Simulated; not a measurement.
# Charge state 0 of Mg_Al in AlN (P6_3mc), part 3 of 3

One charge state (0) of a substitutional impurity in AlN (P6_3mc), run in a cell of 72 host atoms with 1 Al taken out and 1 Mg put in.

Plane-wave PAW DFT, r2SCAN and HSE06; relaxation and single points of a defect supercell.

So far: The starting structure; Relaxation, r2SCAN; Relaxing the atoms, HSE06; Single point.

## Step 4: Single point (continued)

Level of this step: plane-wave PAW DFT, HSE06; single point of a supercell; PAW set soft_1.

States next to the filling edge at the first k-point, on the run's own zero (eigenstates.tsv). The participation number counts the atoms that a state is spread over, of 72; bands count from 0.

| spin | band | energy (eV) | occupation | participation | largest share on | share |
| --- | --- | --- | --- | --- | --- | --- |
| down | 141 | 5.724 | 1.00 | 36.4 | N43 | 0.06 |
| down | 142 | 5.802 | 1.00 | 29.6 | N43 | 0.09 |
| down | 143 | 5.826 | 1.00 | 34.0 | N43 | 0.07 |
| down | 144 | 5.892 | 1.00 | 37.5 | N19 | 0.05 |
| down | 145 | 6.015 | 1.00 | 38.9 | N11 | 0.06 |
| down | 146 | 6.187 | 1.00 | 9.0 | N35 | 0.25 |
| down | 147 | 7.364 | 0.00 | 3.4 | N40 | 0.53 |
| down | 148 | 12.903 | 0.00 | 64.7 | Al61 | 0.03 |
| down | 149 | 12.924 | 0.00 | 65.5 | Al38 | 0.03 |
| down | 150 | 13.140 | 0.00 | 67.5 | N63 | 0.02 |
| down | 151 | 13.180 | 0.00 | 64.5 | Al22 | 0.03 |
| up | 142 | 5.709 | 1.00 | 29.2 | N43 | 0.09 |
| up | 143 | 5.774 | 1.00 | 32.1 | N11 | 0.08 |
| up | 144 | 5.856 | 1.00 | 37.9 | N35 | 0.05 |
| up | 145 | 5.873 | 1.00 | 35.2 | N11 | 0.06 |
| up | 146 | 5.996 | 1.00 | 43.0 | N43 | 0.04 |
| up | 147 | 6.089 | 1.00 | 10.3 | N35 | 0.24 |
| up | 148 | 12.899 | 0.00 | 64.3 | Al61 | 0.03 |
| up | 149 | 12.921 | 0.00 | 65.5 | Al38 | 0.03 |
| up | 150 | 13.118 | 0.00 | 67.6 | N64 | 0.02 |
| up | 151 | 13.170 | 0.00 | 65.0 | Al6 | 0.03 |
| up | 152 | 13.224 | 0.00 | 65.6 | Al17 | 0.03 |

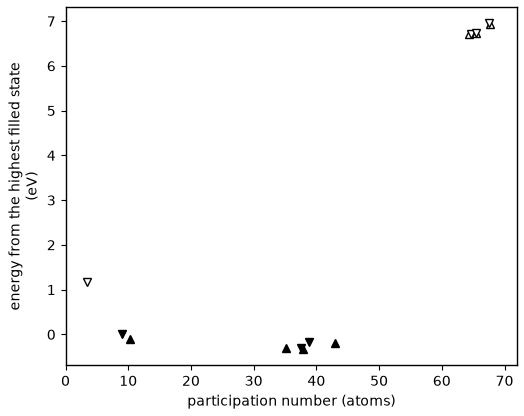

States next to the filling edge at the first k-point: energy against spread. Filled marks are occupied, open marks empty; triangles up and down are the spins.

Under HSE06 at one point at (¼, ¼, ¼), the highest filled state is spin down, spread over 9 of 72 atoms, and the lowest empty one, 1.18 eV above it, is spin down, spread over 3 of 72 atoms.

Löwdin populations of the atoms near the centre, and their excess over far atoms of the same element, which can also hold differences between inequivalent host sites (the log counts sites from 0):

| atom | distance from the centre (Å) | electrons | excess |
| --- | --- | --- | --- |
| Mg34 | 0.11 | 8.370 | - |
| N35 | 2.00 | 6.187 | 0.141 |
| N43 | 2.01 | 6.185 | 0.139 |
| N11 | 2.01 | 6.187 | 0.141 |
| N40 | 2.11 | 5.842 | -0.204 |
| N36 | 3.05 | 6.050 | 0.004 |
| Al41 | 3.07 | 1.917 | 0.031 |
| Al33 | 3.07 | 1.917 | 0.030 |

The largest moments in the atoms' spheres: N40 0.48, N15 0.05, N47 0.05, N39 0.04, N43 0.04, N11 0.03 μB.

Isotropic hyperfine couplings from the contact spin densities (Fermi contact term with core polarisation, no dipolar part), the largest:

| atom | isotope | distance from the centre (Å) | contact spin density (e/Å³) | A (MHz) |
| --- | --- | --- | --- | --- |
| Al13 | 27Al | 3.12 | -0.155 | -26.8 |
| Al45 | 27Al | 3.12 | -0.155 | -26.7 |
| Al37 | 27Al | 3.12 | -0.152 | -26.2 |
| N40 | 14N | 2.11 | 0.349 | 16.7 |
| Mg34 | 25Mg | 0.11 | -0.244 | 9.9 |
| Al38 | 27Al | 4.95 | 0.0568 | 9.8 |
| Al6 | 27Al | 5.87 | -0.0211 | -3.6 |
| Al70 | 27Al | 5.87 | -0.0199 | -3.4 |
| Al66 | 27Al | 3.12 | -0.0146 | -2.5 |
| Al62 | 27Al | 5.87 | -0.0141 | -2.4 |

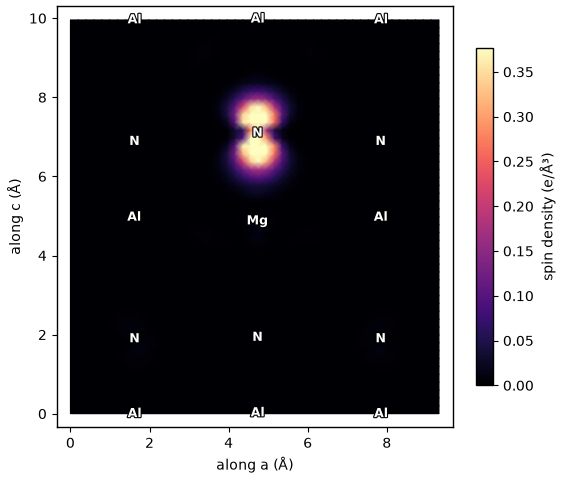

Spin density in the ac plane at fractional y = 0.556, through the centre, with atoms of Al and N and Mg within 0.45 Å of it.

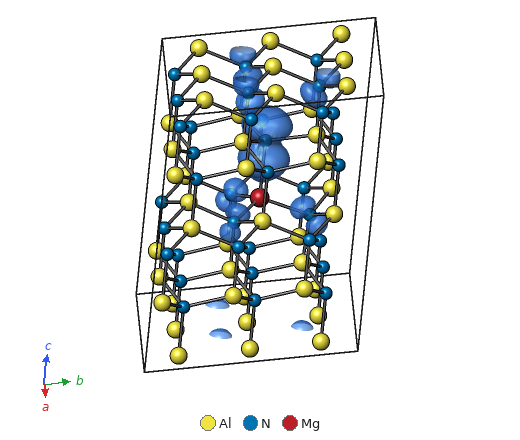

Surface of spin density = 0.017 e/Å³, which holds about 70 % of the integral of its size.

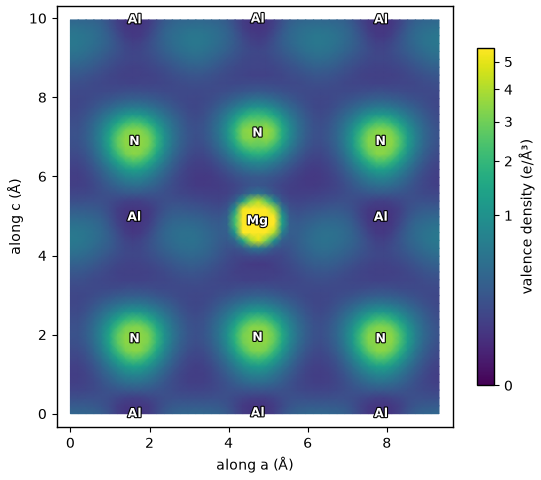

Valence density in the ac plane at fractional y = 0.556, through the centre, with atoms of Al and N and Mg within 0.45 Å of it. It is the smooth field of the valence electrons, not physical close to the nuclei. The colour scale is stretched toward low values.

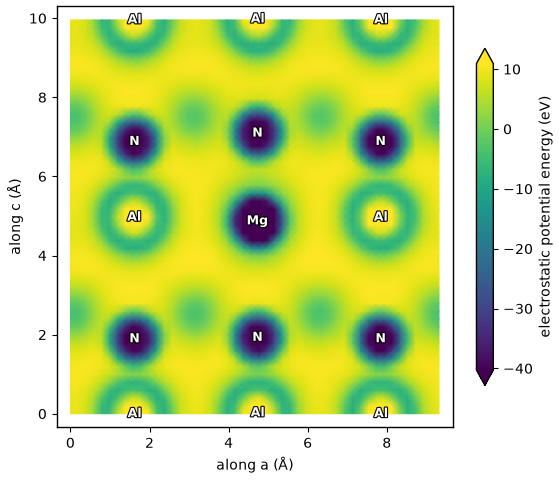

Electrostatic potential energy in the ac plane at fractional y = 0.556, through the centre, with atoms of Al and N and Mg within 0.45 Å of it. With pseudopotentials it is smooth inside the atoms' cores, unlike the true potential.

## Step 5: Summary of results

```json
{"charge": "0", "total moment": "1.00 μB, locked in the input", "energy gained in the first finished relaxation of this state as set up": "2.52 eV, from the randomly displaced start", "largest displacement from the ideal sites (HSE06)": "0.21 Å, counted against the far atoms", "neighbours of Mg34 (HSE06)": "N 1.98, N 1.98, N 1.98, N 2.22, N 2.94, Al 2.98, Al 2.98, Al 2.98 Å", "move of Mg34 off its site": "0.11 Å", "highest filled state at the first k-point": "spin down, spread over 9 of 72 atoms", "lowest empty state at the first k-point": "1.18 eV above it, spin down, spread over 3 of 72 atoms", "largest moment in an atom's sphere": "0.48 μB on N40, 2.1 Å from the centre", "largest contact hyperfine coupling": "-27 MHz (27Al, Al13)"}
```

What this shows: At charge 0 the cell relaxes by 2.52 eV from its start (a figure that depends in part on that start) in its first finished relaxation; after the last one (HSE06) atoms stand up to 0.21 Å from the ideal sites; at the first k-point the highest filled state is spread over 9 of 72 atoms and the lowest empty one lies 1.18 eV above it. The energy fell by 2.522 eV from the randomly displaced start; against the sites as typed, N40 ends farthest off, by 0.17 Å, once the mean shift is taken out. Under HSE06, from the first step to the last the energy fell by 0.038 eV, and the largest move was 0.040 Å (Mg34). Limits: one k-point off the zone centre stands for the whole zone.

Measured cost of this study's runs, whether or not they are used above, on shared hosts:

| run | level | formula | atoms | charge | k-mesh | cutoff | hardware | runs | wall time |
| --- | --- | --- | --- | --- | --- | --- | --- | --- | --- |
| relaxation of atoms | r2SCAN | MgAl35N36 | 72 | -1 to +1 | 1×1×1 | 500 eV | 8 threads of Arm Neoverse V1 | 2 | 44 s to 1.8 min each |
| relaxation of atoms | r2SCAN, spin-polarised | MgAl35N36 | 72 | 0 to +1 | 1×1×1 | 500 eV | 8 threads of Arm Neoverse V1 | 2 | 2.5 to 5.2 min each |
| write-host-input (post-processing) | – | AlN | 4 | 0 | – | – | 8 threads of Arm Neoverse V1 | 3 | 0.45 to 1.9 s each |
| relaxation of atoms | r2SCAN | AlN | 8 | 0 | 3×3×1 | 500 eV | 8 threads of Arm Neoverse V1 | 1 | 1.9 s |
| relaxation of atoms | HSE06 | MgAl35N36 | 72 | -1 to +1 | 1×1×1 | 420 eV | 8 threads of Arm Neoverse V1 | 2 | 93 s to 7.7 min each |
| relaxation of atoms | HSE06, spin-polarised | MgAl35N36 | 72 | 0 to +1 | 1×1×1 | 420 eV | 8 threads of Arm Neoverse V1 | 2 | 12 min each |
| relaxation of atoms | HSE06 | AlN | 36 | 0 | 1×1×2 | 420 eV | 8 threads of Arm Neoverse V1 | 1 | 46 s |
| SCF, from a saved state | HSE06 | MgAl35N36 | 72 | -1 to +1 | 1×1×1 | 420 eV | 8 threads of Arm Neoverse V1 | 2 | 64 s to 1.7 min each |
| SCF and fields at the nuclei, from a saved state | HSE06, spin-polarised | MgAl35N36 | 72 | 0 to +1 | 1×1×1 | 420 eV | 8 threads of Arm Neoverse V1 | 2 | 2.3 to 2.5 min each |
| SCF | HSE06 | AlN | 36 | 0 | 1×1×1 to 1×1×2 | 420 eV | 8 threads of Arm Neoverse V1 | 2 | 7.5 to 27 s each |
| SCF | HSE06 | MgAl35N36 | 72 | -1 | 1×1×1 | 420 eV | 8 threads of Arm Neoverse V1 | 1 | 93 s |
| cell relaxation | r2SCAN | AlN | 4 | 0 | 10×10×6 | 500 eV | 4 threads of Arm Neoverse V1 | 1 | 6.7 s |
| DFPT phonons | PBEsol | AlN | 4 | 0 | 9×9×5 | 420 eV | 4 threads of Arm Neoverse V1 | 1 | 24 s |
| relaxation of atoms | r2SCAN | AlN | 72 | 0 | 1×1×1 | 500 eV | 8 threads of Arm Neoverse V2 | 1 | 19 s |

Each time is that of one step. Some steps read the files of earlier runs, which need not all be listed here.

[Logs are printed without paths, hosts, clocks, repeated set-up lines and the standing remarks that a program may print on its own settings, such as how far it seeks lower states.]

[Hosts, paths, dates, database ids (printed as entryN), source tags and the programs' standing remarks are cut or masked in the printed files.]

[A defect's name tells the site on which it was built; relaxed atoms can leave that site.]

[For some hosts the program warned that the k-mesh of the response run may be too coarse for force constants and the static dielectric constant; such warnings are not shown here.]
